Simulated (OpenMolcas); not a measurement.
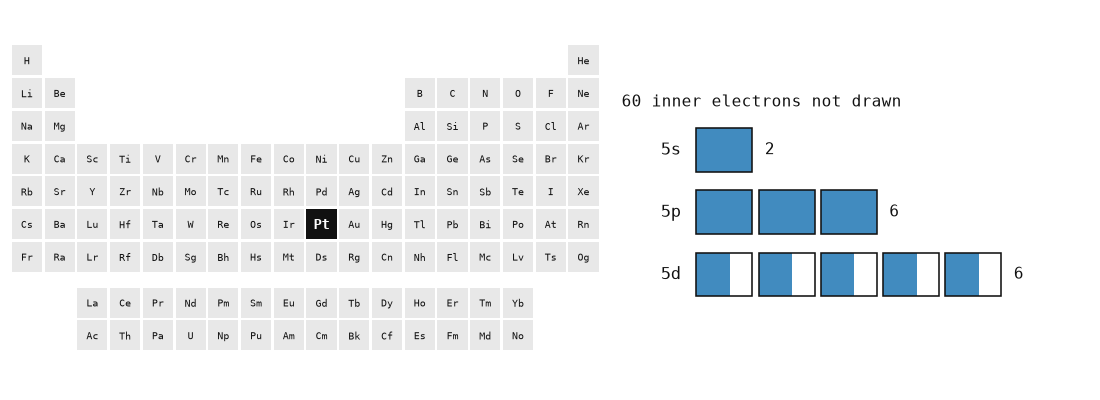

*Left, the place of platinum in the periodic table; right, the outer shells of the leading configuration of the lowest level: a box for each of the 2l + 1 orbitals, shaded by the share of the shell that is filled, with the electron count at the right.*

Multiconfigurational calculation, with input and output: Pt⁴⁺

System: Pt⁴⁺.
Method: state-averaged SS-CASPT2, IPEA shift 0.4, sigma2 shift 0.1 hartree, active space 6 electrons in the shell 5d, basis ANO-R3, X2C scalar Hamiltonian, spin-orbit coupling by RASSI with atomic mean-field integrals (OpenMolcas).

## The input
```
&GATEWAY
Coord
1

Pt 0.0 0.0 0.0
Basis=ANO-R3
Group=XYZ
NoMove
AngMom=0.0 0.0 0.0
AMFI
&SEWARD
&RASSCF
FileOrb=start.orb
Symmetry=1
Spin=5
nActEl=6 0 0
Inactive=15 19
Ras2=5 0
CIRoot=5 5 1
SDav=5
CIMx=300
Iter=120 100
PrWF=0.3
OrbListing=Nothing
MaxOrb=0
Atom
>>> COPY $Project.JobIph JOB001
&RASSCF
FileOrb=start.orb
Symmetry=1
Spin=3
nActEl=6 0 0
Inactive=15 19
Ras2=5 0
CIRoot=45 45 1
SDav=45
CIMx=300
Iter=120 100
PrWF=0.3
OrbListing=Nothing
MaxOrb=0
Atom
>>> COPY $Project.JobIph JOB002
&RASSCF
FileOrb=start.orb
Symmetry=1
Spin=1
nActEl=6 0 0
Inactive=15 19
Ras2=5 0
CIRoot=50 50 1
SDav=50
CIMx=300
Iter=120 100
PrWF=0.3
OrbListing=Nothing
MaxOrb=0
Atom
>>> COPY $Project.JobIph JOB003
&RASSI
NrOfJobIphs=3 5 35 13
1 2 3 4 5
1 2 3 4 5 6 7 8 9 10 11 12 13 14 15 16 17 18 19 20 21 22 23 24 25 26 27
28 29 30 31 32 33 34 35
1 2 3 4 5 6 7 8 9 10 11 12 13
IphNames
JOB001
JOB002
JOB003
EJob
SpinOrbit
DIPRint=1.0
SOCoupling=1000.0
Subsets=2
MEES
Property=10
'ANGMOM' 1 'ANGMOM' 2 'ANGMOM' 3 'MLTPL  1' 1 'MLTPL  1' 2 'MLTPL  1' 3
'AMFI' 1 'AMFI' 2 'AMFI' 3 'MLTPL  2' 6
SOProperty=3
'ANGMOM' 1 'ANGMOM' 2 'ANGMOM' 3
>>> COPY JOB001 $Project.JobIph
&CASPT2
Multistate=5 1 2 3 4 5
Frozen=15 19
IPEA=0.4
Sig2=0.1
MaxIter=60
WThr=0.0 0.3 0.05
PrWF=0.5
NoMix
>>> COPY JOB002 $Project.JobIph
&CASPT2
Multistate=35 1 2 3 4 5 6 7 8 9 10 11 12 13 14 15 16 17 18 19 20 21 22
23 24 25 26 27 28 29 30 31 32 33 34 35
Frozen=15 19
IPEA=0.4
Sig2=0.1
MaxIter=60
WThr=0.0 0.3 0.05
PrWF=0.5
NoMix
>>> COPY JOB003 $Project.JobIph
&CASPT2
Multistate=13 1 2 3 4 5 6 7 8 9 10 11 12 13
Frozen=15 19
IPEA=0.4
Sig2=0.1
MaxIter=60
WThr=0.0 0.3 0.05
PrWF=0.5
NoMix
```

The file start.orb holds starting orbitals from an earlier step. A driver script formed the levels outside the program, from RASSI's spin-orbit matrix and the CASPT2 energies (for multi-state variants, the effective Hamiltonian), averaged over the components of each term or state. The log and the time are those of the CASPT2 step.

Hardware: 1 thread of Intel Xeon (Sapphire Rapids), 256 GiB of memory available, shared host.

Launched with:
```bash
OMP_NUM_THREADS=1 MOLCAS_MEM=2252 MOLCAS_PROJECT=a pymolcas a.inp > a.log  # once for each step of the input, in one work folder
```

## Output (extracts)
```
--- CASPT2 ---
Orbital specifications:
      -----------------------

      Symmetry species                           1   2
                                                ag  au
      Frozen orbitals                           15  19
      Inactive orbitals                          0   0
      Active orbitals                            5   0
      Secondary orbitals                        37  52
      Deleted orbitals                           0   0
      Number of basis functions                 57  71
Type of calculation                        MS-CASPT2
      Fock operator                              state-specific
      IPEA shift                                 0.40
      Real shift                                 0.00
      Imaginary shift                            0.00
      Sigma^2 regularizer                        0.10
      The input orbitals will be transformed to quasi-canonical
Reference energy:      -18406.8130896573
      E2 (Non-variational):      -0.1039373664
      Shift correction:           0.0000000199
      E2 (Variational):          -0.1039373465
      Total energy:          -18406.9170270038
      Residual norm:              0.0000007746
      Reference weight:           0.98076
      Contributions to the CASPT2 correlation energy
      Active & Virtual Only:         -0.1039373664
      One Inactive Excited:           0.0000000000
      Two Inactive Excited:           0.0000000000
Reference energy:      -18406.8130896573
      E2 (Non-variational):      -0.1040278655
      Shift correction:           0.0000000209
      E2 (Variational):          -0.1040278446
      Total energy:          -18406.9171175019
      Residual norm:              0.0000007615
      Reference weight:           0.98062
      Contributions to the CASPT2 correlation energy
      Active & Virtual Only:         -0.1040278655
      One Inactive Excited:           0.0000000000
      Two Inactive Excited:           0.0000000000
::    CASPT2 Root  1     Total energy: -18406.91702700
::    CASPT2 Root  2     Total energy: -18406.91711750
::    CASPT2 Root  3     Total energy: -18406.91711292
::    CASPT2 Root  4     Total energy: -18406.91709521
::    CASPT2 Root  5     Total energy: -18406.91719367
::    MS-CASPT2 Root  1     Total energy: -18406.91721656
::    MS-CASPT2 Root  2     Total energy: -18406.91717775
::    MS-CASPT2 Root  3     Total energy: -18406.91712924
::    MS-CASPT2 Root  4     Total energy: -18406.91703263
::    MS-CASPT2 Root  5     Total energy: -18406.91699013
--- CASPT2 ---
Orbital specifications:
      -----------------------

      Symmetry species                           1   2
                                                ag  au
      Frozen orbitals                           15  19
      Inactive orbitals                          0   0
      Active orbitals                            5   0
      Secondary orbitals                        37  52
      Deleted orbitals                           0   0
      Number of basis functions                 57  71
Type of calculation                        MS-CASPT2
      Fock operator                              state-specific
      IPEA shift                                 0.40
      Real shift                                 0.00
      Imaginary shift                            0.00
      Sigma^2 regularizer                        0.10
      The input orbitals will be transformed to quasi-canonical
Reference energy:      -18406.7243182500
      E2 (Non-variational):      -0.1077363032
      Shift correction:           0.0000000077
      E2 (Variational):          -0.1077362955
      Total energy:          -18406.8320545455
      Residual norm:              0.0000002712
      Reference weight:           0.98038
      Contributions to the CASPT2 correlation energy
      Active & Virtual Only:         -0.1077363032
      One Inactive Excited:           0.0000000000
      Two Inactive Excited:           0.0000000000
Reference energy:      -18406.7243182500
      E2 (Non-variational):      -0.1078135301
      Shift correction:           0.0000000084
      E2 (Variational):          -0.1078135217
      Total energy:          -18406.8321317717
      Residual norm:              0.0000002911
      Reference weight:           0.98026
      Contributions to the CASPT2 correlation energy
      Active & Virtual Only:         -0.1078135301
      One Inactive Excited:           0.0000000000
      Two Inactive Excited:           0.0000000000
::    CASPT2 Root  1     Total energy: -18406.83205455
::    CASPT2 Root  2     Total energy: -18406.83213177
::    CASPT2 Root  3     Total energy: -18406.83210193
::    CASPT2 Root  4     Total energy: -18406.83204187
::    CASPT2 Root  5     Total energy: -18406.83223561
::    CASPT2 Root  6     Total energy: -18406.83212533
::    CASPT2 Root  7     Total energy: -18406.83207346
::    CASPT2 Root  8     Total energy: -18406.83202127
::    CASPT2 Root  9     Total energy: -18406.83206899
::    CASPT2 Root 10     Total energy: -18406.83199558
::    CASPT2 Root 11     Total energy: -18406.83200219
::    CASPT2 Root 12     Total energy: -18406.83133731
::    CASPT2 Root 13     Total energy: -18406.83134298
::    CASPT2 Root 14     Total energy: -18406.83134552
::    CASPT2 Root 15     Total energy: -18406.82709022
::    CASPT2 Root 16     Total energy: -18406.82722634
::    CASPT2 Root 17     Total energy: -18406.82680854
::    CASPT2 Root 18     Total energy: -18406.82705931
::    CASPT2 Root 19     Total energy: -18406.82685608
::    CASPT2 Root 20     Total energy: -18406.82699500
::    CASPT2 Root 21     Total energy: -18406.82687116
::    CASPT2 Root 22     Total energy: -18406.81868807
::    CASPT2 Root 23     Total energy: -18406.81848402
::    CASPT2 Root 24     Total energy: -18406.81864607
::    CASPT2 Root 25     Total energy: -18406.81850370
::    CASPT2 Root 26     Total energy: -18406.81847206
::    CASPT2 Root 27     Total energy: -18406.81851426
::    CASPT2 Root 28     Total energy: -18406.81865345
::    CASPT2 Root 29     Total energy: -18406.81875455
::    CASPT2 Root 30     Total energy: -18406.81866496
--- CASPT2 ---
Orbital specifications:
      -----------------------

      Symmetry species                           1   2
                                                ag  au
      Frozen orbitals                           15  19
      Inactive orbitals                          0   0
      Active orbitals                            5   0
      Secondary orbitals                        37  52
      Deleted orbitals                           0   0
      Number of basis functions                 57  71
Type of calculation                        MS-CASPT2
      Fock operator                              state-specific
      IPEA shift                                 0.40
      Real shift                                 0.00
      Imaginary shift                            0.00
      Sigma^2 regularizer                        0.10
      The input orbitals will be transformed to quasi-canonical
Reference energy:      -18406.6800485860
      E2 (Non-variational):      -0.1105728392
      Shift correction:           0.0000000077
      E2 (Variational):          -0.1105728315
      Total energy:          -18406.7906214175
      Residual norm:              0.0000002681
      Reference weight:           0.97959
      Contributions to the CASPT2 correlation energy
      Active & Virtual Only:         -0.1105728392
      One Inactive Excited:           0.0000000000
      Two Inactive Excited:           0.0000000000
Reference energy:      -18406.6800485860
      E2 (Non-variational):      -0.1103070724
      Shift correction:           0.0000000059
      E2 (Variational):          -0.1103070665
      Total energy:          -18406.7903556525
      Residual norm:              0.0000002028
      Reference weight:           0.97975
      Contributions to the CASPT2 correlation energy
      Active & Virtual Only:         -0.1103070724
      One Inactive Excited:           0.0000000000
      Two Inactive Excited:           0.0000000000
::    CASPT2 Root  1     Total energy: -18406.79062142
::    CASPT2 Root  2     Total energy: -18406.79035565
::    CASPT2 Root  3     Total energy: -18406.79048080
::    CASPT2 Root  4     Total energy: -18406.79039188
::    CASPT2 Root  5     Total energy: -18406.79045162
::    CASPT2 Root  6     Total energy: -18406.79043050
::    CASPT2 Root  7     Total energy: -18406.79029440
::    CASPT2 Root  8     Total energy: -18406.79047074
::    CASPT2 Root  9     Total energy: -18406.79054094
::    CASPT2 Root 10     Total energy: -18406.79043519
::    CASPT2 Root 11     Total energy: -18406.79039121
::    CASPT2 Root 12     Total energy: -18406.79053978
::    CASPT2 Root 13     Total energy: -18406.79047972
::    MS-CASPT2 Root  1     Total energy: -18406.79192278
::    MS-CASPT2 Root  2     Total energy: -18406.79182614
::    MS-CASPT2 Root  3     Total energy: -18406.79155895
::    MS-CASPT2 Root  4     Total energy: -18406.79115891
::    MS-CASPT2 Root  5     Total energy: -18406.79092739
::    MS-CASPT2 Root  6     Total energy: -18406.79085620
::    MS-CASPT2 Root  7     Total energy: -18406.79048502
::    MS-CASPT2 Root  8     Total energy: -18406.79021373
::    MS-CASPT2 Root  9     Total energy: -18406.79013842
::    MS-CASPT2 Root 10     Total energy: -18406.78966261
::    MS-CASPT2 Root 11     Total energy: -18406.78947380
::    MS-CASPT2 Root 12     Total energy: -18406.78899691
::    MS-CASPT2 Root 13     Total energy: -18406.78866298
```

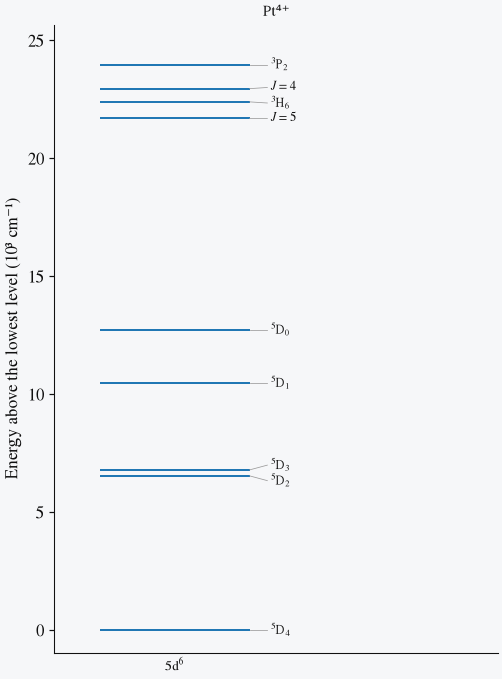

*Level diagram of Pt⁴⁺.*

The lowest level is 5d⁶ ⁵D₄. The first excited level, 5d⁶ ⁵D₂, lies at 6,540 cm⁻¹. The ground term spreads over 12,700 cm⁻¹ in the order J = 4, 2, 3, 1, 0, an irregular order. All levels drawn have even parity, so no electric dipole line joins them. The leading LS term holds 72 % of a level on average, 86 % of the ground level. The ground level has g = 1.465. Spin-orbit coupling puts the ground level 9,370 cm⁻¹ below the lowest spin-free term.

| Configuration | Level | E (cm⁻¹) |
| --- | --- | --- |
| 5d⁶ | ⁵D₄ | 0 |
| 5d⁶ | ⁵D₂ | 6,536 |
| 5d⁶ | ⁵D₃ | 6,788 |
| 5d⁶ | ⁵D₁ | 10,480 |
| 5d⁶ | ⁵D₀ | 12,730 |
| 5d⁶ | J = 5 (even, mixed) | 21,690 |
| 5d⁶ | ³H₆ | 22,390 |
| 5d⁶ | J = 4 (even, mixed) | 22,950 |
| 5d⁶ | ³P₂ | 23,980 |

## Results in brief

- outcome: converged
- lowest level: 5d⁶ ⁵D₄
- first excited level: 5d⁶ ⁵D₂, 6,536 cm⁻¹
- energy of the lowest spin-free term: −18406.91711 hartree
- energy of the lowest spin-orbit level: −18406.95978 hartree
- CASPT2 correlation energy: −0.1040 hartree
- largest spread among components of a term: 91.7 cm⁻¹
- lowest reference weight: 0.974
- wall time: 38 s

## Notes

The components of ³F, which symmetry makes degenerate, are split by 92 cm⁻¹ in CASPT2, and those of 3 more by over 50 cm⁻¹. This is an artefact; the levels of such states rest on averages and are uncertain by about as much. The run is of multi-state type; this report uses its single-state energies. Limits: only configurations of the active space are included; spin-free states above about 31,000 cm⁻¹ are left out of the spin-orbit step.
